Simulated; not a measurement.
# Molecular dynamics, with input and output: C$_{4}$H$_{13}$NSi (part 1 of 2)

- system: C$_{4}$H$_{13}$NSi, SMILES CCN([SiH3])CC
- method: RKS PBE/6-31G*

The geometry comes from this level: PBE0-D4/def2-TZVP. Figures and captions count atoms from 1; the log counts them from 0 in places.

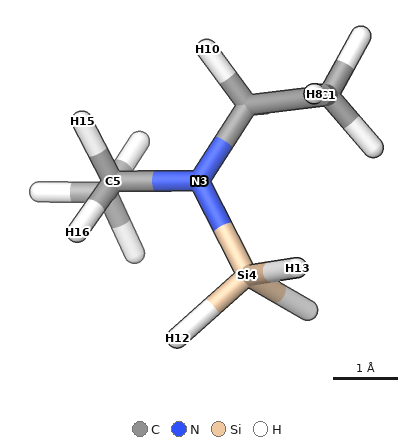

*The starting structure (stick view, seen at a tilt; atoms are numbered from 1 in the order of the input).*

Bond lengths as drawn: C–C 1.51 to 1.52 Å, C–H 1.09 to 1.10 Å, C–N 1.45 Å, H–Si 1.49 to 1.50 Å and N–Si 1.72 Å.

## Results in brief

| quantity | value |
| --- | --- |
| outcome | finished |
| mean temperature over the second half | 199 K |
| trajectory | 20 steps, 20 fs |
| ensemble | nvt_langevin |
| temperature in the input | 300 K |
| time step | 1 fs |
| potential energy (last step) | −13714.4331 eV |
| SCF solution under orbital rotations (last step) | stable |
| largest force (length of the vector) (last step) | 3.216 eV/Å |
| dipole moment (last step) | 1.19 D |
| hardware | 4 threads of AMD EPYC, 15 GiB of memory available, shared host |
| wall time | 19 s (CPU time 68 s) |
| peak memory | 0.87 GiB |

So short a trajectory is not equilibrated. The logged temperature at the start can lie below the typed one, since it is counted over all degrees of freedom. The temperature stays far from the 300 K of the thermostat over the second half: the run isn't equilibrated.

## Input file
```yaml
crystal:
  periodic: [false, false, false]
  atoms:
    - {symbol: C, position_ang: [-1.233025, -0.693671, 1.916677]}
    - {symbol: C, position_ang: [-0.174729, 0.131656, 1.214126]}
    - {symbol: N, position_ang: [-0.338300, 0.165711, -0.226609]}
    - {symbol: Si, position_ang: [-0.902334, -1.194276, -1.121490]}
    - {symbol: C, position_ang: [0.449276, 1.189405, -0.888934]}
    - {symbol: C, position_ang: [1.950061, 0.935435, -0.909295]}
    - {symbol: H, position_ang: [-1.186699, -1.747924, 1.627190]}
    - {symbol: H, position_ang: [-2.235346, -0.324675, 1.690173]}
    - {symbol: H, position_ang: [-1.083804, -0.649413, 2.997386]}
    - {symbol: H, position_ang: [-0.224405, 1.165200, 1.583194]}
    - {symbol: H, position_ang: [0.818533, -0.247613, 1.500985]}
    - {symbol: H, position_ang: [-0.854348, -0.794648, -2.551825]}
    - {symbol: H, position_ang: [-2.295836, -1.565631, -0.758368]}
    - {symbol: H, position_ang: [-0.079845, -2.432970, -0.952552]}
    - {symbol: H, position_ang: [0.249557, 2.149608, -0.393561]}
    - {symbol: H, position_ang: [0.088415, 1.292919, -1.915928]}
    - {symbol: H, position_ang: [2.470474, 1.750396, -1.419103]}
    - {symbol: H, position_ang: [2.179830, 0.005177, -1.435777]}
    - {symbol: H, position_ang: [2.360524, 0.861116, 0.100111]}
basis:
  gaussian: {orbitals: "6-31G*"}
hamiltonian: {xc: {name: PBE}}
md: {timestep: 1 fs, n_steps: 20, ensemble: nvt_langevin, temperature: 300, initial_velocities: maxwell_boltzmann, friction: 0.01, seed: 640}
```

Command:
```bash
dft run in.yaml --threads 4 --pin off --events-out ev --progress --plain --max-ram 11315MiB
```

## The program's output
```
Functional definition: PBE
  name "PBE"
  cite "Perdew, Burke & Ernzerhof, Phys. Rev. Lett. 77, 3865 (1996) doi:10.1103/PhysRevLett.77.3865"
  parent pbe
  parameter kappa = 0.804
  parameter beta = 0.06672455060314922
  exchange = pbe_x(kappa = kappa, mu = beta*pi^2/3)
  correlation = pbe_c(beta = beta)
1634 factors; their error is unknown
mean field evaluation 1: about -13701.5714 eV, gradient 7.5e1 eV
mean field evaluation 2: about -13667.6463 eV, gradient 1.4e2 eV
mean field evaluation 4: about -13714.8878 eV, gradient 8.7e0 eV
mean field evaluation 8: about -13715.0458 eV, gradient 1.6e-1 eV
mean field evaluation 16: about -13714.9185 eV, gradient 4.3e-3 eV
mean field -13714.91850918 eV, -504.0139589069 hartree, gradient 4.5e-5 eV, S^2 0.000000; 0 other end points of the search recorded, 0 dependent functions left out
the calculation of the forces begins
reference -13714.91854322 eV, -504.0139601575 hartree; 29, 29 occupied and 91, 91 virtual orbitals, 1634 factors
md step     0: t =     0.00 fs  T =   284.2 K  F+E_penalty+E_count = -13714.91850918 eV  E_kin = 0.698004 eV  (29 SCF iters)
these checks for a lower state are left out or cut short: starts, cluster_reference, orbital_swaps, neighbouring_geometries, increment
1634 factors; their error is unknown
mean field -13714.87083111 eV, -504.0122067700 hartree, gradient 1.2e-5 eV, S^2 0.000000; 0 other end points of the search recorded, 0 dependent functions left out
[... from here on the field's lines of each further geometry are left out, up to the last ...]
md step     1: t =     1.00 fs  T =   261.3 K  F+E_penalty+E_count = -13714.87083111 eV  E_kin = 0.641769 eV  (30 SCF iters)
md step     2: t =     2.00 fs  T =   222.8 K  F+E_penalty+E_count = -13714.76843666 eV  E_kin = 0.547155 eV  (30 SCF iters)
md step     3: t =     3.00 fs  T =   180.5 K  F+E_penalty+E_count = -13714.66948576 eV  E_kin = 0.443300 eV  (30 SCF iters)
md step     4: t =     4.00 fs  T =   157.2 K  F+E_penalty+E_count = -13714.60257549 eV  E_kin = 0.386095 eV  (31 SCF iters)
md step     5: t =     5.00 fs  T =   151.5 K  F+E_penalty+E_count = -13714.57220106 eV  E_kin = 0.372022 eV  (30 SCF iters)
md step     6: t =     6.00 fs  T =   145.7 K  F+E_penalty+E_count = -13714.56206159 eV  E_kin = 0.357938 eV  (30 SCF iters)
md step     7: t =     7.00 fs  T =   143.4 K  F+E_penalty+E_count = -13714.54800530 eV  E_kin = 0.352227 eV  (30 SCF iters)
md step     8: t =     8.00 fs  T =   139.2 K  F+E_penalty+E_count = -13714.52564188 eV  E_kin = 0.341980 eV  (30 SCF iters)
md step     9: t =     9.00 fs  T =   146.2 K  F+E_penalty+E_count = -13714.52341617 eV  E_kin = 0.359016 eV  (31 SCF iters)
md step    10: t =    10.00 fs  T =   166.2 K  F+E_penalty+E_count = -13714.57010384 eV  E_kin = 0.408218 eV  (30 SCF iters)
md step    11: t =    11.00 fs  T =   188.2 K  F+E_penalty+E_count = -13714.64127774 eV  E_kin = 0.462206 eV  (30 SCF iters)
md step    12: t =    12.00 fs  T =   210.1 K  F+E_penalty+E_count = -13714.69563067 eV  E_kin = 0.516042 eV  (30 SCF iters)
md step    13: t =    13.00 fs  T =   232.3 K  F+E_penalty+E_count = -13714.72305389 eV  E_kin = 0.570580 eV  (30 SCF iters)
md step    14: t =    14.00 fs  T =   238.9 K  F+E_penalty+E_count = -13714.72132714 eV  E_kin = 0.586692 eV  (30 SCF iters)
md step    15: t =    15.00 fs  T =   243.7 K  F+E_penalty+E_count = -13714.68671323 eV  E_kin = 0.598576 eV  (30 SCF iters)
md step    16: t =    16.00 fs  T =   221.5 K  F+E_penalty+E_count = -13714.61903861 eV  E_kin = 0.544066 eV  (30 SCF iters)
md step    17: t =    17.00 fs  T =   198.1 K  F+E_penalty+E_count = -13714.54181215 eV  E_kin = 0.486471 eV  (31 SCF iters)
md step    18: t =    18.00 fs  T =   168.8 K  F+E_penalty+E_count = -13714.47414843 eV  E_kin = 0.414599 eV  (30 SCF iters)
md step    19: t =    19.00 fs  T =   158.0 K  F+E_penalty+E_count = -13714.42724115 eV  E_kin = 0.388019 eV  (49 SCF iters)
the calculation of the forces begins
reference -13714.43308166 eV, -503.9961197745 hartree; 29, 29 occupied and 91, 91 virtual orbitals, 1634 factors
1634 factors; their error is unknown
mean field evaluation 192: about -13714.4330 eV, gradient 4.4e-3 eV
mean field -13714.43304726 eV, -503.9961185103 hartree, gradient 1.4e-5 eV, S^2 0.000000; 1 other end points of the search recorded, 0 dependent functions left out
the calculation of the forces begins
reference -13714.43308166 eV, -503.9961197745 hartree; 29, 29 occupied and 91, 91 virtual orbitals, 1634 factors
md step    20: t =    20.00 fs  T =   163.9 K  F+E_penalty+E_count = -13714.43304726 eV  E_kin = 0.402444 eV  (50 SCF iters)
```

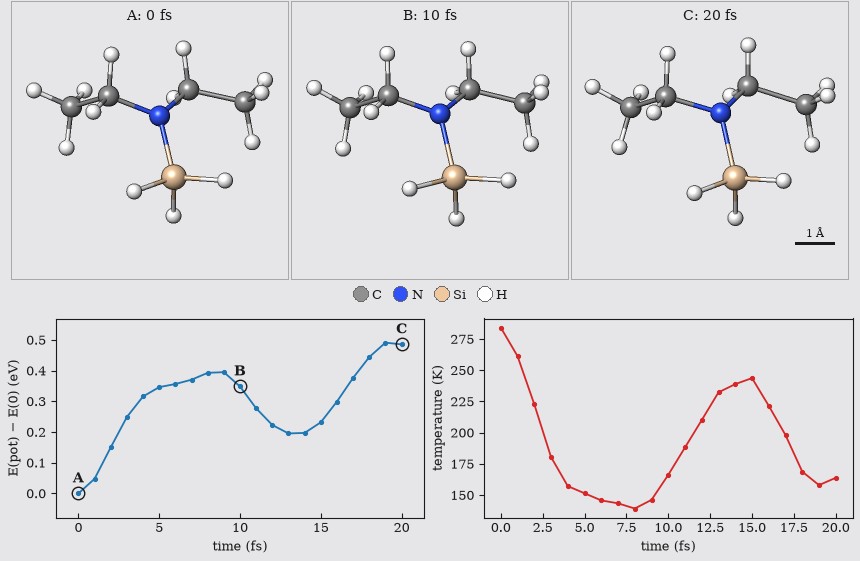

*Frames of the molecular dynamics (ball-and-stick, seen at a tilt) above the curves, on which the letters mark them.*

The trajectory kept here has 21 frames over 20 fs. The temperature starts at 284 K, ranges from 139 to 284 K and averages 199 K over the second half. The potential energy ends 0.485 eV above its first value. After an unweighted best fit of the last frame on the first, the root-mean-square displacement is 0.12 Å, and H18 has moved furthest (0.20 Å).

```
Total energy: -13714.43308166 eV, -503.9961197745 hartree
Atom 0 at    -1.255989    -0.722753     1.924506 Å, force     0.548879     1.127339    -0.125060 eV/Å
Atom 1 at    -0.190484     0.253356     1.227847 Å, force    -0.850333    -3.099203     0.117971 eV/Å
Atom 2 at    -0.405396     0.278603    -0.219344 Å, force     0.608960    -0.023370    -0.455219 eV/Å
Atom 3 at    -0.951986    -1.179136    -1.108577 Å, force     0.775320     0.572962     1.088614 eV/Å
Atom 4 at     0.573033     1.188959    -0.922232 Å, force    -1.045619     0.470101     2.828485 eV/Å
Atom 5 at     2.033939     0.846323    -0.885596 Å, force     1.709436     1.467825    -0.930667 eV/Å
Atom 6 at    -1.205127    -1.770823     1.636277 Å, force     0.230048    -0.407781    -0.625586 eV/Å
Atom 7 at    -2.296231    -0.386480     1.796557 Å, force     0.018319     0.163334    -0.306367 eV/Å
Atom 8 at    -1.107144    -0.771691     3.000184 Å, force     0.320716     0.287725     0.628226 eV/Å
Atom 9 at    -0.284218     1.217820     1.696568 Å, force    -0.052081     1.058437     0.116888 eV/Å
Atom 10 at     0.829115    -0.160499     1.440696 Å, force    -0.254856     0.266056     0.274169 eV/Å
Atom 11 at    -0.787381    -0.830061    -2.497607 Å, force     0.075842     0.362307    -1.128941 eV/Å
Atom 12 at    -2.365192    -1.430698    -0.843644 Å, force    -0.692411    -0.224643     0.185612 eV/Å
Atom 13 at    -0.201335    -2.484248    -0.956019 Å, force     0.005972     0.021039     0.196563 eV/Å
Atom 14 at     0.441659     2.187396    -0.408278 Å, force    -0.025285    -0.415860    -0.426753 eV/Å
Atom 15 at     0.167291     1.266758    -1.889396 Å, force    -0.200800     0.369091    -1.893913 eV/Å
Atom 16 at     2.676385     1.709596    -1.284767 Å, force    -0.953009    -0.517322     0.065087 eV/Å
Atom 17 at     2.273844     0.044306    -1.573989 Å, force     0.200890    -0.870197    -0.016143 eV/Å
Atom 18 at     2.519935     0.736615     0.089716 Å, force    -0.419988    -0.607838     0.407034 eV/Å
Dipole moment:     0.170448     0.098342     0.150412 e Å
```

## Trajectory as extended XYZ (Å, eV, eV/Å), 11 of the 21 frames kept, from step=0 to step=20
```
19
Properties=species:S:1:pos:R:3:forces:R:3 step=0 time_fs=0.0 energy=-13714.91851 temperature=284.2
C    -1.2330   -0.6937    1.9167   -0.0172  -0.0014   0.0489
C    -0.1747    0.1317    1.2141   -0.0153  -0.0545   0.0664
N    -0.3383    0.1657   -0.2266   -0.1619   0.2697   0.0241
Si   -0.9023   -1.1943   -1.1215   -0.0837  -0.3051  -0.1238
C     0.4493    1.1894   -0.8889    0.0819   0.0397  -0.0742
C     1.9501    0.9354   -0.9093    0.0372   0.0430  -0.0200
H    -1.1867   -1.7479    1.6272    0.0047  -0.3601  -0.0731
H    -2.2353   -0.3247    1.6902   -0.3432   0.1186  -0.0655
H    -1.0838   -0.6494    2.9974    0.0379   0.0047   0.3787
H    -0.2244    1.1652    1.5832   -0.0069   0.3552   0.1387
H     0.8185   -0.2476    1.5010    0.3564  -0.1229   0.1275
H    -0.8543   -0.7946   -2.5518   -0.0054   0.0622  -0.2450
H    -2.2958   -1.5656   -0.7584   -0.2589  -0.1045   0.0294
H    -0.0798   -2.4330   -0.9526    0.1144  -0.2836  -0.0184
H     0.2496    2.1496   -0.3936   -0.0692   0.3469   0.1662
H     0.0884    1.2929   -1.9159   -0.1255   0.0553  -0.3513
H     2.4705    1.7504   -1.4191    0.2037   0.2770  -0.1719
H     2.1798    0.0052   -1.4358    0.0916  -0.3097  -0.1778
H     2.3605    0.8611    0.1001    0.1595  -0.0304   0.3411
19
Properties=species:S:1:pos:R:3:forces:R:3 step=2 time_fs=2.0 energy=-13714.76844 temperature=222.8
C    -1.2242   -0.6927    1.9143   -0.7628  -0.2488   0.2029
C    -0.1879    0.1192    1.2148    0.2901   1.3428  -0.1710
N    -0.3466    0.1809   -0.2292   -0.2506  -0.0980   0.1153
Si   -0.9084   -1.1933   -1.1210    0.4063  -0.1481   0.7940
C     0.4502    1.1917   -0.8826    0.3708   0.2793  -1.3282
C     1.9747    0.9236   -0.9117   -1.0031  -0.8800   0.3816
H    -1.1913   -1.7471    1.5932   -0.0412  -0.1601   0.1854
H    -2.2351   -0.2967    1.6735    0.1867  -0.1668   0.2340
H    -1.0390   -0.6331    3.0015   -0.2019  -0.1665  -0.0369
H    -0.2629    1.1682    1.5864    0.0378  -0.0589   0.0220
H     0.8151   -0.2052    1.5098    0.5261  -0.3299   0.1122
H    -0.8483   -0.7729   -2.4864    0.0133   0.2901  -1.3822
H    -2.2683   -1.5446   -0.7490   -0.9085  -0.2445   0.1707
H    -0.1231   -2.4474   -0.9448    0.2575  -0.3366  -0.0190
H     0.2734    2.1806   -0.4078   -0.0495  -0.0635   0.0924
H     0.1109    1.3051   -1.9603    0.0886  -0.1070   0.8415
H     2.4470    1.7501   -1.4119    0.7435   0.6010  -0.2854
H     2.2108   -0.0316   -1.4219   -0.0920   0.2118  -0.1817
H     2.3297    0.7937    0.1146    0.3889   0.2836   0.2524
```
